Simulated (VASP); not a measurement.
# Electron bands of Nb₃Sb

Nb₃Sb (space group Pm3̄n, No. 223), a = 5.334 Å. These bands were computed with r²SCAN in VASP (6 × 6 × 6 k-points). Dots are the computed points. Zero is the Fermi level.

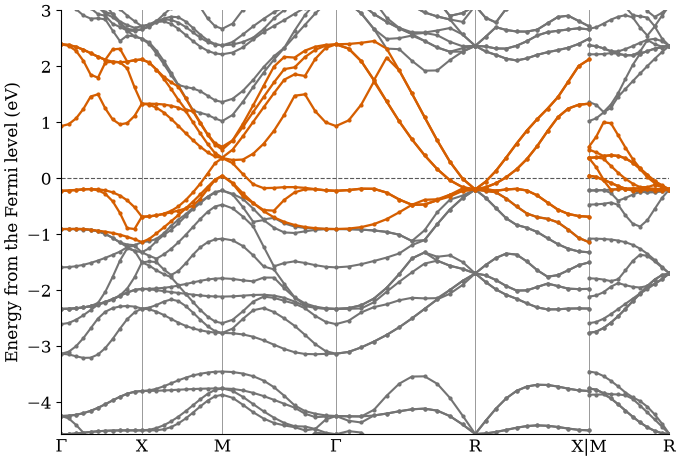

Seven bands cross the Fermi level on these lines, so there is no gap. The lowest of them runs from −1.14 eV at X to 0.05 eV at M. Another, higher up, runs from −0.90 eV between X and Γ (about 9 % of the way from X) to 0.05 eV at M. Spin–orbit coupling is left out; with Sb in the crystal it would split and shift some of these bands, gaps included.

Measured cost: 3.1 min on 8 MPI ranks of AMD EPYC 9R45 (Zen 5), shared host (VASP, SCF and bands, r2SCAN, Nb3Sb, 8 atoms, k-mesh 6×6×6, cutoff 400 eV).
